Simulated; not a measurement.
## Geometry relaxation of TiO2 (part 1 of 3)

System: TiO2 (12 atoms in the cell).
Method: DFT, r2SCAN, plane waves, PAW, no spin polarisation.

The structure derives from a Materials Project entry. The geometry comes from this level: PBE.

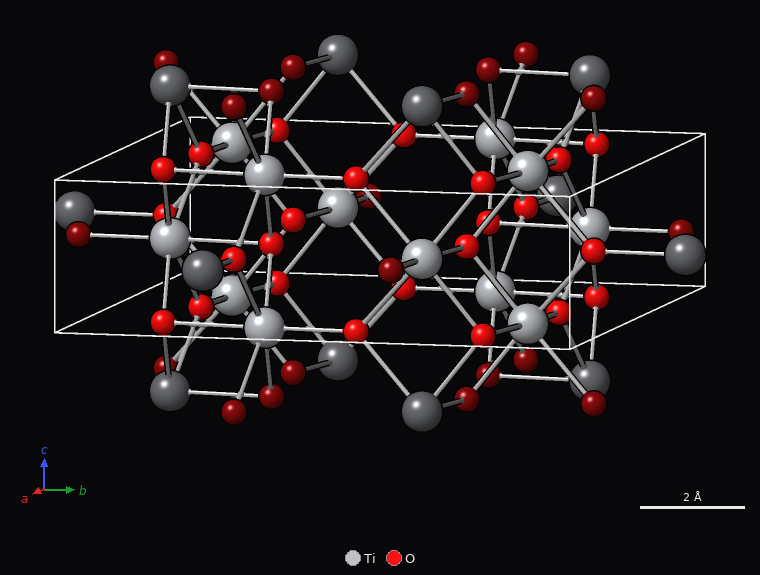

Fig. 1: The starting structure (ball-and-stick view of the cell 2 times as large as that of the calculation, set on its symmetry axes, seen slightly off an axis; neighbours outside the cell are drawn fainter). An atom can appear more than once, as a periodic image.

**Summary**

- outcome: converged
- space group (tolerance 0.01 Å): I4/m (87)
- electrons treated: 96
- free energy: −14584.5416 eV
- Fermi energy: 6.601 eV
- gap on the k-point mesh: 3.06 eV
- pressure: 0.01 GPa
- final volume: 153.79 Å³
- largest force (length of the vector) at the end: 0.001 eV/Å
- final cell: a = 7.359 Å, b = 7.359 Å, c = 7.359 Å, α = 92.32°, β = 92.32°, γ = 156.80°
- hardware: 1 × NVIDIA H100 80GB HBM3, 2 threads of AMD EPYC (Zen 3), 1656 GiB of memory available, shared host
- wall time: 55 s (CPU time 88 s)
- peak memory: 1.2 GiB

**The input**
```yaml
crystal:
  lattice:
    - [-5.1495535837, 5.1495535837, 1.4877701316]
    - [5.1495535837, -5.1495535837, 1.4877701316]
    - [5.1495535837, 5.1495535837, -1.4877701316]
  atoms:
    - { symbol: Ti, position: [0.3610461626, 0.176491271, 0.5375374337] }
    - { symbol: Ti, position: [0.823508729, 0.3610461626, 0.1845548916] }
    - { symbol: Ti, position: [0.176491271, 0.6389538374, 0.8154451084] }
    - { symbol: Ti, position: [0.6389538374, 0.823508729, 0.4624625663] }
    - { symbol: O, position: [0.1632010864, 0.4578948973, 0.6210959838] }
    - { symbol: O, position: [0.5421051027, 0.1632010864, 0.7053061891] }
    - { symbol: O, position: [0.4578948973, 0.8367989136, 0.2946938109] }
    - { symbol: O, position: [0.8367989136, 0.5421051027, 0.3789040162] }
    - { symbol: O, position: [0.8445262035, 0.7905018117, 0.6350280152] }
    - { symbol: O, position: [0.2094981883, 0.8445262035, 0.0540243918] }
    - { symbol: O, position: [0.1554737965, 0.2094981883, 0.3649719848] }
    - { symbol: O, position: [0.7905018117, 0.1554737965, 0.9459756082] }
kpoints:
  mp_grid: { grid: [8, 8, 8] }
hamiltonian:
  xc: r2scan
scf:
  occupations: { method: fermi_dirac, width: 0.02 }
relax:
  f_tol: 0.005
  cell: {}
```

**Output**
```
basis.fft_grid_basis auto: the FFT boxes are laid along the combinations [[1, 1, 0], [0, 1, 0], [0, 0, 1]] of the cell's own vectors, 2.976, 7.433 and 7.433 Å long. The dense box has 24×60×60 points. Along the cell's own vectors, as sized, it would have 60×60×60, 2.50 times as many. Of the 8 symmetry operations that the crystal satisfies within crystal.symmetry.tolerance (time reversal apart; of a slab, those that keep its plane) the dense box along the cell's own vectors carries 8, and the one as laid loses 6 of those. basis.fft_grid_basis: typed keeps the cell's own vectors: state it where this run's energies or levels are differenced outside the engine with another run's, or held beside a run that keeps those vectors.
Engine: dft, x86_64-unknown-linux-gnu
Pseudopotentials: kind: paw
Pseudopotential: Ti, paw, valence charge 12, recommended cutoff 500 eV (meta_gga), Ti.paw
Pseudopotential: O, paw, valence charge 6, recommended cutoff 500 eV (meta_gga), O.paw
Functional definition: r2SCAN
  parameter k0 = 0.174
  parameter k1 = 0.065
  parameter a1 = 4.9479
  exchange = r2scan_x(k0 = k0, k1 = k1, a1 = a1)
  correlation = r2scan_c
Crystal: 12 atoms, lattice volume = 157.810 Å³
Basis set: ecut = 500 eV, 4037 PW (Γ), FFT grids on a1+a2, a2, a3, exchange–correlation on 96×240×240 points (64 copies of the dense FFT grid, shifted against one another)
Bands: 60, of which v1, the nominal top of the filled ones, is band 48 counted from 1 (47 counted from 0)
Symmetry: 8 space group operations
Space group: I4/m (ITA 87), of the structure as read, at distance tolerance 5.4e-5 Å
k-points: 78 of 512
Non-local potential: Ti, projectors of the file, l = 0: 3, l = 1: 2, l = 2: 3, l = 3: 1
Non-local potential: O, projectors of the file, l = 0: 2, l = 1: 2, l = 2: 1
PAW form: soft (Blöchl's): semilocal exchange-correlation on the pseudo side does not see the compensation charge
PAW frozen core: Ti, regenerated for the run's functional (the file was generated under x = pbe(κ = 0.804, μ = 0.2195149727645171), c = pbe(β = 0.06672455060314922))
PAW frozen core: O, regenerated for the run's functional (the file was generated under x = pbe(κ = 0.804, μ = 0.2195149727645171), c = pbe(β = 0.06672455060314922))
PAW one-centre angular grid: Ti, 590 points (default); XC on 160 Gauss nodes
PAW one-centre angular grid: O, 302 points (default); XC on 160 Gauss nodes
Initial density: superposition of atomic densities (neutral atoms: chi_scale 0, normalization atom), corrected by the library's trained network
Initial wavefunctions: pseudopotential atomic-orbital guess
Functional: x = r2scan, c = r2scan; τ floored in thin density (d = 2e-4 eV/Å³)
SCF iter   1: F=—  HF=-14584.417047 eV  |F-HF|=—  |Δ(HF+E_count)|=         —  Δρ=2.38e-2  dr2=1.05e0  dr2_τ=7.47e-1  ethr=1.77e-3  ⟨swp⟩=5.9  Hψ=18172  notcnv=0
preconditioner: auto → Resta (q_TF=auto, 2.511 Å⁻¹)  ε∞=6.0  [insulator: Δε(μ)=3.519 eV  Ē_g=10.549 eV  σ=0.020 eV  W_gap=1.00  n_scr=32 (ndim 8)  ℏωp=23.6 eV  f_vac=0.199  D(μ)=0.00/eV (n_scr^D=0)  ε∞_Penn≈6.0  vacuum switching on, ρ_ref=8.1e-3 e/Å³]
SCF iter   2: F=—  HF=-14584.512749 eV  |F-HF|=—  |Δ(HF+E_count)|=   9.57e-2  Δρ=1.31e-2  dr2=1.60e-1  dr2_τ=6.68e-2  ethr=1.10e-3  ⟨swp⟩=3.0  Hψ=9636  notcnv=0  defer=431
SCF iter   3: F=—  HF=-14584.490949 eV  |F-HF|=—  |Δ(HF+E_count)|=   2.18e-2  Δρ=3.84e-3  dr2=1.33e-2  dr2_τ=1.20e-3  ethr=1.67e-4  ⟨swp⟩=2.0  Hψ=6904  notcnv=0  defer=353
automatic band count: iteration 3 solves 59 bands in place of 60: the levels show a gap, and the empty bands left out lie too high to hold charge; the band table lists the bands solved (type scf.n_extra_bands for more)
SCF iter   4: F=—  HF=-14584.491864 eV  |F-HF|=—  |Δ(HF+E_count)|=   9.16e-4  Δρ=1.28e-3  dr2=2.00e-3  dr2_τ=3.13e-4  ethr=1.38e-5  ⟨swp⟩=2.0  Hψ=6638  notcnv=0  defer=353
SCF iter   5: F=—  HF=-14584.492043 eV  |F-HF|=—  |Δ(HF+E_count)|=   1.78e-4  Δρ=4.32e-4  dr2=2.16e-4  dr2_τ=4.38e-5  ethr=2.08e-6  ⟨swp⟩=2.0  Hψ=6782  notcnv=0  defer=353
SCF iter   6: F=—  HF=-14584.491354 eV  |F-HF|=—  |Δ(HF+E_count)|=   6.89e-4  Δρ=1.29e-4  dr2=3.18e-5  dr2_τ=2.02e-6  ethr=2.25e-7  ⟨swp⟩=2.0  Hψ=6434  notcnv=0  defer=353
SCF iter   7: F=—  HF=-14584.491839 eV  |F-HF|=—  |Δ(HF+E_count)|=   4.85e-4  Δρ=3.09e-5  dr2=1.43e-6  dr2_τ=9.54e-8  ethr=3.31e-8  ⟨swp⟩=2.0  Hψ=6555  notcnv=0  defer=353
SCF iter   8: F=—  HF=-14584.491840 eV  |F-HF|=—  |Δ(HF+E_count)|=   6.03e-7  Δρ=9.04e-6  dr2=1.60e-7  dr2_τ=6.48e-9  ethr=1.49e-9  ⟨swp⟩=2.0  Hψ=6734  notcnv=0  defer=353
SCF iter   9: F=-14584.491840 eV  HF=-14584.491840 eV  |F-HF|=1.34e-9  |Δ(HF+E_count)|=   3.34e-8  Δρ=1.07e-6  dr2=1.61e-9  dr2_τ=1.08e-10  ethr=1.04e-10  ⟨swp⟩=4.9  Hψ=15028  notcnv=0
SCF 1 converged in 9 iterations: F = -14584.491840 eV  dr2 = 1.61e-9
  greatest PAW one-centre occupation: 0.999 electrons in one spin orbital (limit 2), on the Ti atom at site 3 (counted from 0), in its partial waves of l = 0
relax step   1: F+E_penalty+E_count = -14584.49183964 eV  Δ(F+E_penalty+E_count) = +0.000e0 eV  max|allowed force component| = 2.571e-1 eV/Å  Δτ_max = 0.0000 Å  P = -3.982 GPa  Ω = 157.810 Å³  (9 SCF iters, dr2 threshold 1.00e-7 eV, accepted)
Crystal: 12 atoms, lattice volume = 154.935 Å³
Basis set: ecut = 500 eV, 3973 PW (Γ), FFT grids on a1+a2, a2, a3, exchange–correlation on 96×240×240 points (64 copies of the dense FFT grid, shifted against one another)
Initial density: handed on by an earlier stage of this run
Initial wavefunctions: those handed on with the density
iter 1 solved again at ethr=9.49e-6 eV; its pass at ethr=3.10e-3 eV (dr2=9.11e-3 eV) is discarded
SCF iter   1: F=—  HF=-14584.514144 eV  |F-HF|=—  |Δ(HF+E_count)|=         —  Δρ=2.58e-3  dr2=1.02e-2  dr2_τ=3.76e-2  ethr=9.49e-6  ⟨swp⟩=2.0  Hψ=25893  notcnv=0
automatic band count: iteration 1 solves 55 bands in place of 60: the levels show a gap, and the empty bands left out lie too high to hold charge; the band table lists the bands solved (type scf.n_extra_bands for more)
preconditioner: auto → Resta (q_TF=auto, 2.519 Å⁻¹)  ε∞=6.8  [insulator: Δε(μ)=3.112 eV  Ē_g=9.879 eV  σ=0.020 eV  W_gap=1.00  n_scr=32 (ndim 8)  ℏωp=23.9 eV  f_vac=0.195  D(μ)=0.00/eV (n_scr^D=0)  ε∞_Penn≈6.8]
SCF iter   2: F=—  HF=-14584.535339 eV  |F-HF|=—  |Δ(HF+E_count)|=   2.12e-2  Δρ=1.00e-3  dr2=2.48e-3  dr2_τ=2.81e-4  ethr=9.49e-6  ⟨swp⟩=2.1  Hψ=7460  notcnv=0
SCF iter   3: F=—  HF=-14584.535390 eV  |F-HF|=—  |Δ(HF+E_count)|=   5.14e-5  Δρ=5.69e-4  dr2=9.78e-4  dr2_τ=2.81e-5  ethr=2.58e-6  ⟨swp⟩=2.0  Hψ=6686  notcnv=0
SCF iter   4: F=—  HF=-14584.535358 eV  |F-HF|=—  |Δ(HF+E_count)|=   3.17e-5  Δρ=2.37e-4  dr2=2.10e-4  dr2_τ=6.00e-6  ethr=1.02e-6  ⟨swp⟩=2.0  Hψ=6274  notcnv=0
SCF iter   5: F=—  HF=-14584.535408 eV  |F-HF|=—  |Δ(HF+E_count)|=   4.96e-5  Δρ=1.59e-4  dr2=5.44e-5  dr2_τ=4.03e-6  ethr=2.19e-7  ⟨swp⟩=2.0  Hψ=6148  notcnv=0
SCF iter   6: F=—  HF=-14584.535442 eV  |F-HF|=—  |Δ(HF+E_count)|=   3.35e-5  Δρ=1.24e-4  dr2=3.19e-5  dr2_τ=2.65e-6  ethr=5.67e-8  ⟨swp⟩=2.0  Hψ=6781  notcnv=0
SCF iter   7: F=—  HF=-14584.535457 eV  |F-HF|=—  |Δ(HF+E_count)|=   1.58e-5  Δρ=3.53e-5  dr2=3.59e-6  dr2_τ=1.87e-7  ethr=3.33e-8  ⟨swp⟩=2.0  Hψ=6150  notcnv=0
SCF iter   8: F=-14584.535469 eV  HF=-14584.535468 eV  |F-HF|=1.32e-6  |Δ(HF+E_count)|=   1.06e-5  Δρ=8.60e-6  dr2=2.08e-7  dr2_τ=5.50e-9  ethr=1.25e-9  ⟨swp⟩=5.0  Hψ=15966  notcnv=0
SCF 2 converged in 8 iterations: F = -14584.535469 eV  dr2 = 2.08e-7
  greatest PAW one-centre occupation: 1.000 electrons in one spin orbital (limit 2), on the Ti atom at site 3 (counted from 0), in its partial waves of l = 1
relax step   2: F+E_penalty+E_count = -14584.53546929 eV  Δ(F+E_penalty+E_count) = -4.363e-2 eV  max|allowed force component| = 7.493e-2 eV/Å  Δτ_max = 0.0055 Å  P = -1.055 GPa  Ω = 154.935 Å³  energy of the carried Pulay correction = +1.640e-3 eV  (8 SCF iters, dr2 threshold 1.20e-6 eV, accepted)
Crystal: 12 atoms, lattice volume = 153.891 Å³
Basis set: ecut = 500 eV, 3957 PW (Γ), FFT grids on a1+a2, a2, a3, exchange–correlation on 96×240×240 points (64 copies of the dense FFT grid, shifted against one another)
iter 1 solved again at ethr=2.07e-6 eV; its pass at ethr=3.10e-3 eV (dr2=1.99e-3 eV) is discarded
SCF iter   1: F=—  HF=-14584.536040 eV  |F-HF|=—  |Δ(HF+E_count)|=         —  Δρ=1.10e-3  dr2=1.83e-3  dr2_τ=1.01e-2  ethr=2.07e-6  ⟨swp⟩=2.1  Hψ=22338  notcnv=0
automatic band count: iteration 1 solves 55 bands in place of 60: the levels show a gap, and the empty bands left out lie too high to hold charge; the band table lists the bands solved (type scf.n_extra_bands for more)
preconditioner: auto → Resta (q_TF=auto, 2.522 Å⁻¹)  ε∞=6.8  [insulator: Δε(μ)=3.117 eV  Ē_g=9.904 eV  σ=0.020 eV  W_gap=1.00  n_scr=32 (ndim 8)  ℏωp=23.9 eV  f_vac=0.196  D(μ)=0.00/eV (n_scr^D=0)  ε∞_Penn≈6.8]
SCF iter   2: F=—  HF=-14584.540194 eV  |F-HF|=—  |Δ(HF+E_count)|=   4.15e-3  Δρ=4.61e-4  dr2=4.96e-4  dr2_τ=5.39e-5  ethr=1.90e-6  ⟨swp⟩=2.3  Hψ=7827  notcnv=0
SCF iter   3: F=—  HF=-14584.540415 eV  |F-HF|=—  |Δ(HF+E_count)|=   2.21e-4  Δρ=2.57e-4  dr2=1.82e-4  dr2_τ=6.70e-6  ethr=5.17e-7  ⟨swp⟩=2.0  Hψ=5886  notcnv=0
SCF iter   4: F=—  HF=-14584.540384 eV  |F-HF|=—  |Δ(HF+E_count)|=   3.09e-5  Δρ=9.53e-5  dr2=3.03e-5  dr2_τ=9.56e-7  ethr=1.89e-7  ⟨swp⟩=2.0  Hψ=6338  notcnv=0
SCF iter   5: F=—  HF=-14584.540390 eV  |F-HF|=—  |Δ(HF+E_count)|=   5.96e-6  Δρ=4.24e-5  dr2=6.01e-6  dr2_τ=2.19e-7  ethr=3.16e-8  ⟨swp⟩=2.0  Hψ=6126  notcnv=0
SCF iter   6: F=-14584.540398 eV  HF=-14584.540395 eV  |F-HF|=3.06e-6  |Δ(HF+E_count)|=   5.61e-6  Δρ=1.43e-5  dr2=1.10e-6  dr2_τ=2.05e-8  ethr=1.25e-9  ⟨swp⟩=3.0  Hψ=17555  notcnv=0
SCF 3 converged in 6 iterations: F = -14584.540398 eV  dr2 = 1.10e-6
relax step   3: F+E_penalty+E_count = -14584.54039843 eV  Δ(F+E_penalty+E_count) = -4.929e-3 eV  max|allowed force component| = 6.756e-2 eV/Å  Δτ_max = 0.0043 Å  P = +0.152 GPa  Ω = 153.891 Å³  energy of the carried Pulay correction = +2.243e-3 eV  (6 SCF iters, dr2 threshold 1.20e-6 eV, accepted)
Crystal: 12 atoms, lattice volume = 153.641 Å³
Basis set: ecut = 500 eV, 3941 PW (Γ), FFT grids on a1+a2, a2, a3, exchange–correlation on 96×240×240 points (64 copies of the dense FFT grid, shifted against one another)
iter 1 solved again at ethr=6.15e-6 eV; its pass at ethr=3.10e-3 eV (dr2=5.91e-3 eV) is discarded
SCF iter   1: F=—  HF=-14584.510022 eV  |F-HF|=—  |Δ(HF+E_count)|=         —  Δρ=2.63e-3  dr2=6.15e-3  dr2_τ=9.01e-2  ethr=6.15e-6  ⟨swp⟩=2.3  Hψ=20709  notcnv=0
automatic band count: iteration 1 solves 55 bands in place of 60: the levels show a gap, and the empty bands left out lie too high to hold charge; the band table lists the bands solved (type scf.n_extra_bands for more)
preconditioner: auto → Resta (q_TF=auto, 2.523 Å⁻¹)  ε∞=6.9  [insulator: Δε(μ)=3.088 eV  Ē_g=9.882 eV  σ=0.020 eV  W_gap=1.00  n_scr=32 (ndim 8)  ℏωp=24.0 eV  f_vac=0.197  D(μ)=0.00/eV (n_scr^D=0)  ε∞_Penn≈6.9]
SCF iter   2: F=—  HF=-14584.542023 eV  |F-HF|=—  |Δ(HF+E_count)|=   3.20e-2  Δρ=1.42e-3  dr2=1.72e-3  dr2_τ=2.10e-4  ethr=6.15e-6  ⟨swp⟩=2.0  Hψ=8583  notcnv=0
SCF iter   3: F=—  HF=-14584.542106 eV  |F-HF|=—  |Δ(HF+E_count)|=   8.26e-5  Δρ=7.10e-4  dr2=6.59e-4  dr2_τ=8.53e-5  ethr=1.80e-6  ⟨swp⟩=2.0  Hψ=7045  notcnv=0
SCF iter   4: F=—  HF=-14584.542209 eV  |F-HF|=—  |Δ(HF+E_count)|=   1.03e-4  Δρ=1.43e-4  dr2=2.08e-5  dr2_τ=2.83e-6  ethr=6.87e-7  ⟨swp⟩=2.0  Hψ=6164  notcnv=0
SCF iter   5: F=—  HF=-14584.542088 eV  |F-HF|=—  |Δ(HF+E_count)|=   1.21e-4  Δρ=6.42e-5  dr2=6.16e-6  dr2_τ=4.83e-7  ethr=2.17e-8  ⟨swp⟩=2.3  Hψ=7177  notcnv=0
SCF iter   6: F=—  HF=-14584.542089 eV  |F-HF|=—  |Δ(HF+E_count)|=   1.25e-6  Δρ=3.90e-5  dr2=1.82e-6  dr2_τ=2.51e-7  ethr=6.42e-9  ⟨swp⟩=2.3  Hψ=7097  notcnv=0
SCF iter   7: F=-14584.542089 eV  HF=-14584.542089 eV  |F-HF|=2.50e-7  |Δ(HF+E_count)|=   1.25e-7  Δρ=9.93e-6  dr2=1.80e-7  dr2_τ=7.82e-9  ethr=2.97e-10  ⟨swp⟩=3.0  Hψ=17407  notcnv=0
SCF 4 converged in 7 iterations: F = -14584.542089 eV  dr2 = 1.80e-7
relax step   4: F+E_penalty+E_count = -14584.54208908 eV  Δ(F+E_penalty+E_count) = -1.691e-3 eV  max|allowed force component| = 1.360e-1 eV/Å  Δτ_max = 0.0179 Å  P = -0.089 GPa  Ω = 153.641 Å³  energy of the carried Pulay correction = +2.388e-3 eV  (7 SCF iters, dr2 threshold 2.85e-7 eV, accepted)
Crystal: 12 atoms, lattice volume = 153.616 Å³
iter 1 solved again at ethr=5.15e-7 eV; its pass at ethr=3.10e-3 eV (dr2=4.94e-4 eV) is discarded
```
